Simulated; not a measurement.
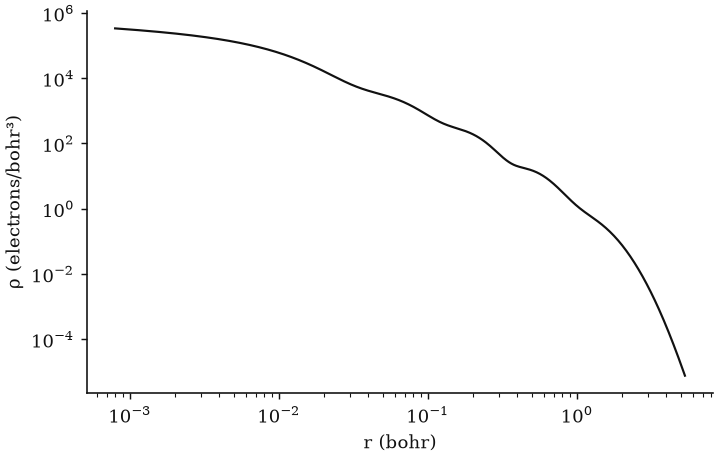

Fig. 1: The electron density ρ(r) on a logarithmic scale. The density falls from 340000 electrons/bohr³ at the inner end (r = 0.00080 bohr) to 0.001 at r = 3.50 bohr, a common measure of the size of an atom or ion. The steps in the slope mark the shells; the radial density has its minima at 0.030, 0.13 and 0.38 bohr.

**Atomic calculation for Eu²⁺**

System: the europium ion Eu²⁺ in the configuration [Xe] 4f7 (open shells shared over both j by 2j + 1).
Method: Dirac Kohn-Sham, PBE, spin-unpolarised, spherical densities, point nucleus (the in-house radial solver).

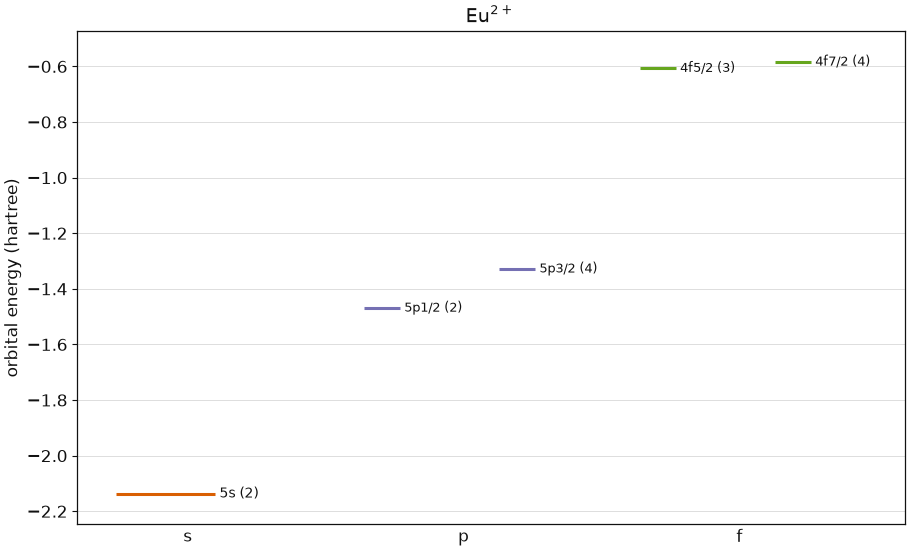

Fig. 2: The outer levels are drawn by angular momentum (occupations in brackets, the lower j at the left of each column). The highest occupied level is 4f7/2 at −0.583 hartree. From the top down the occupied levels run 4f7/2 (−0.583 hartree), 4f5/2 (−0.606 hartree), 5p3/2 (−1.33 hartree), 5p1/2 (−1.47 hartree), 5s (−2.14 hartree). Spin-orbit splittings: 4f 0.0228 hartree, 5p 0.141 hartree.

These pictures come from the run below.

Input file:
```
Z 63
configuration [Xe] 4f7
relativity Dirac
functional pbe,pbe
spin unpolarised
j_filling average
nucleus point
c 137.035999084
```

Energies in input and log are in hartree, lengths in bohr.

The program's output:
```
1s1/2   1   2.0000       -1776.29694567
2s1/2   1   2.0000        -291.95617933
2p1/2   1   2.0000        -276.98321268
2p3/2   1   4.0000        -253.16727490
3s1/2   1   2.0000         -64.62727474
3p1/2   1   2.0000         -58.16597338
3p3/2   1   4.0000         -53.31089740
3d3/2   1   4.0000         -42.14009811
3d5/2   1   6.0000         -41.08376626
4s1/2   1   2.0000         -13.22432562
4p1/2   1   2.0000         -10.72924257
4p3/2   1   4.0000          -9.65850394
4d3/2   1   4.0000          -5.55417360
4d5/2   1   6.0000          -5.36213403
4f5/2   1   3.0000          -0.60566292
4f7/2   1   4.0000          -0.58286810
5s1/2   1   2.0000          -2.13700073
5p1/2   1   2.0000          -1.46799655
5p3/2   1   4.0000          -1.32718760
Etot -10851.524871047943
Ekin 11800.905815407219
Encl -26600.960660168657
Eh 4191.4440402357095
Exc -242.91406652221528
err 5.4704071905121725e-09
it 14
```

Slater integrals of the outer shells (hartree):

| integral | value |
| --- | --- |
| F0(4f7/2,4f7/2) | 0.9826 |
| F2(4f7/2,4f7/2) | 0.4499 |
| F4(4f7/2,4f7/2) | 0.2791 |
| F6(4f7/2,4f7/2) | 0.1999 |
| F0(4f7/2,4f5/2) | 0.9904 |
| F2(4f7/2,4f5/2) | 0.4540 |
| F4(4f7/2,4f5/2) | 0.2817 |
| F6(4f7/2,4f5/2) | 0.2018 |
| G0(4f7/2,4f5/2) | 0.9881 |
| G2(4f7/2,4f5/2) | 0.4531 |
| G4(4f7/2,4f5/2) | 0.2812 |
| G6(4f7/2,4f5/2) | 0.2014 |
| F0(4f7/2,5p3/2) | 0.6468 |
| F2(4f7/2,5p3/2) | 0.2292 |

Results in brief:

- outcome: converged
- total energy: −10851.5249 hartree
- kinetic energy: 11800.9058 hartree
- electron–nucleus energy: −26600.9607 hartree
- Hartree energy: 4191.4440 hartree
- exchange–correlation energy: −242.914067 hartree
- radius at density 0.001 e/bohr³: 3.50 bohr
- SCF iterations: 14
- hardware: 1 CPU thread, shared host

Cost: the run behind this took 0.12 s of wall time on one thread (processor not recorded).
